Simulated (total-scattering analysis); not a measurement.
# Who sits next to whom in liquid Co₄₈Ni₁₈Cr₃₃?

The sample is liquid Co₄₈Ni₁₈Cr₃₃ at 2320 K, 600 atoms in a periodic box. The method: classical molecular dynamics, 2NN MEAM potential (Wang, Kwon, Kim and Lee, npj Comput. Mater. 9, 60 (2023)). The density is 8.61 g/cm³, the mean pressure 25.1 GPa. All curves are averages over 8.4 ps. How it was made: 600 atoms placed at random at 7.27 g/cm³, melted at 2940 K for 8 ps, cooled at 100 K/ps. Whether it lies above its melting point isn't tested.

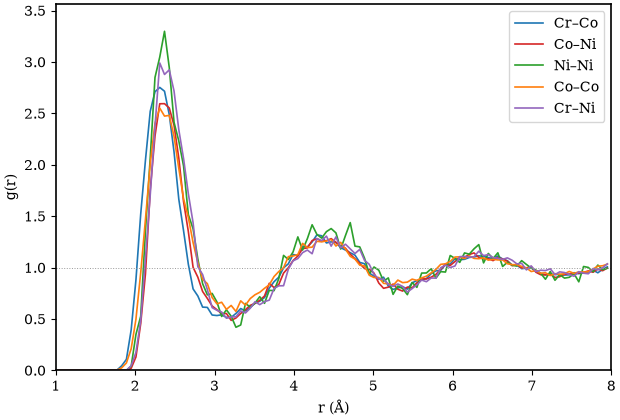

The Cr–Co curve has its first peak at 2.33 Å and its first minimum at 3.16 Å. Counting up to there gives 5.74 Co atoms around each Cr. Seen from Co there are 3.95 Cr: the same bonds, shared out over 1.46 times as many atoms. g(r) doesn't fall to zero there (it stays at 0.53), so the count depends somewhat on where the shell is taken to end. At larger r the curves settle towards 1, since the order is only local. Cr–Cr is not drawn, to keep the plot readable. Where g is still large at the end of a shell, the count depends much on where that end is set.

| pair a–b | first peak (Å) | end of the first shell (Å) | g there | b around a | a around b |
| --- | --- | --- | --- | --- | --- |
| Cr–Co | 2.33 | 3.16 | 0.53 | 5.74 | 3.95 |
| Co–Ni | 2.34 | 3.24 | 0.52 | 2.18 | 5.81 |
| Ni–Ni | 2.38 | 3.28 | 0.48 | 2.56 | 2.56 |
| Co–Co | 2.40 | 3.22 | 0.61 | 6.25 | 6.25 |
| Cr–Ni | 2.41 | 3.22 | 0.52 | 2.43 | 4.46 |
| Cr–Cr | 2.46 | 3.36 | 0.55 | 4.74 | 4.74 |

The run (LAMMPS, dynamics of 14669 steps in all, Cr200Co291Ni109, 600 atoms) took 3 min on 1 thread of Intel Xeon Platinum 8259CL at 2.50GHz (Skylake/Cascade Lake), shared host.
